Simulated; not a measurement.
**Run report: C₂H₅LiN (charge +1), single-point calculation**

C₂H₅LiN, charge +1, SMILES [Li][N]([CH2+])C, computed with RKS wB97M-V/def2-TZVPP.

The geometry is a minimum found at another level. The geometry comes from this level: PBE0-D4/def2-TZVP.

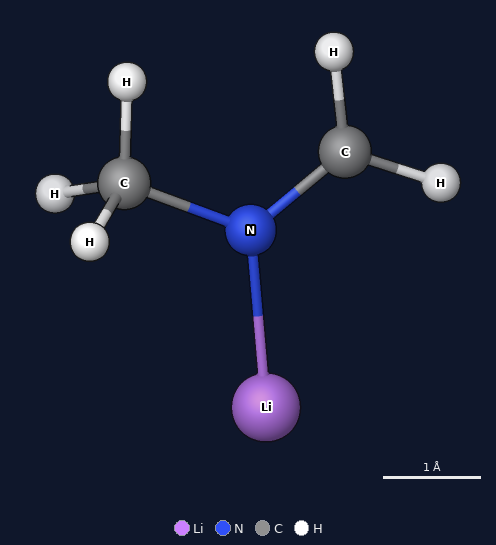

Fig. 1: The structure as given in the input (ball-and-stick view, seen at a tilt). Sticks mark near contacts.

## Input file
```yaml
crystal:
  periodic: [false, false, false]
  atoms:
    - {symbol: Li, position_ang: [-1.090093, -0.175618, -2.122284]}
    - {symbol: N, position_ang: [-0.136099, 0.120097, -0.470932]}
    - {symbol: C, position_ang: [0.619227, 1.116226, -0.269388]}
    - {symbol: C, position_ang: [-0.288441, -0.850935, 0.605864]}
    - {symbol: H, position_ang: [1.149622, 1.263135, 0.673432]}
    - {symbol: H, position_ang: [0.760966, 1.864964, -1.046497]}
    - {symbol: H, position_ang: [0.031685, -1.834968, 0.255413]}
    - {symbol: H, position_ang: [-1.342264, -0.920895, 0.885474]}
    - {symbol: H, position_ang: [0.295406, -0.582006, 1.488896]}
basis:
  gaussian: {orbitals: def2-TZVPP}
total_charge: 1
hamiltonian: {xc: {name: wB97M-V}}
```

Machine: 2 threads of Arm Neoverse V1, 23 GiB of memory available, shared host.

Launched with:
```bash
dft run in.yaml --threads 2 --pin off --events-out ev --progress --plain --max-ram 4352MiB
```

## Log
```
Functional definition: wB97M-V
  name "wB97M-V"
  cite "Mardirossian & Head-Gordon, J. Chem. Phys. 144, 214110 (2016) doi:10.1063/1.4952647"
  cite "Becke, J. Chem. Phys. 107, 8554 (1997) doi:10.1063/1.475007"
  cite "Vydrov & Van Voorhis, J. Chem. Phys. 133, 244103 (2010) doi:10.1063/1.3521275"
  # Of w^i u^j: cxij and so on, Table III.
  parameter omega = 0.3/bohr
  parameter cx = 0.15
  parameter cx01 = 1.007
  parameter cx10 = 0.259
  parameter css00 = 0.443
  parameter css04 = -1.437
  parameter css10 = -4.535
  parameter css20 = -3.390
  parameter css43 = 4.278
  parameter cos00 = 1.000
  parameter cos10 = 1.358
  parameter cos20 = 2.924
  parameter cos21 = -8.812
  parameter cos60 = -1.390
  parameter cos61 = 9.142
  parameter b = 6.0
  parameter c = 0.01
  gx(w, u) = 1 - cx + cx01*u + cx10*w
  gss(w, u) = css00 + css04*u^4 + css10*w + css20*w^2 + css43*w^4*u^3
  gos(w, u) = cos00 + cos10*w + (cos20 + cos21*u)*w^2 + (cos60 + cos61*u)*w^6
  exchange = spin_sum(e_x_unif_sr(omega)*gx(b97_w, b97_u_x)) + cx*exact_x_sr(omega) + exact_x_lr(omega)
  correlation = spin_sum(e_c_pw_mod_same_spin*gss(b97_w, b97_u_same))
      + integral(e_c_pw_mod_opposite_spin*gos(b97_w_opposite, b97_u_opposite)) + vv10(b, c)
955 factors; their error is unknown
276 factors; integrals over basis functions are off by at most 2.5e-5 eV
mean field evaluation 1: about -3833.8273 eV, gradient 7.0e1 eV
mean field evaluation 2: about -3834.0532 eV, gradient 6.9e1 eV
mean field evaluation 4: about -3844.0718 eV, gradient 2.8e0 eV
mean field evaluation 8: about -3844.0963 eV, gradient 1.0e-1 eV
mean field evaluation 16: about -3844.0837 eV, gradient 6.4e-5 eV
mean field -3844.08370888 eV, -141.2674706877 hartree, gradient 6.4e-5 eV, S^2 0.000000; 0 other end points of the search recorded, 0 dependent functions left out
reference -3844.08376294 eV, -141.2674726747 hartree; 13, 13 occupied and 169, 169 virtual orbitals, 955 factors
Total energy: -3844.08376294 eV, -141.2674726747 hartree
```

## Key numbers

| quantity | value |
| --- | --- |
| outcome | converged |
| total energy | −3844.0838 eV |
| SCF solution under orbital rotations | stable |
| wall time | 8 s (CPU time 15 s) |
| peak memory | 0.44 GiB |
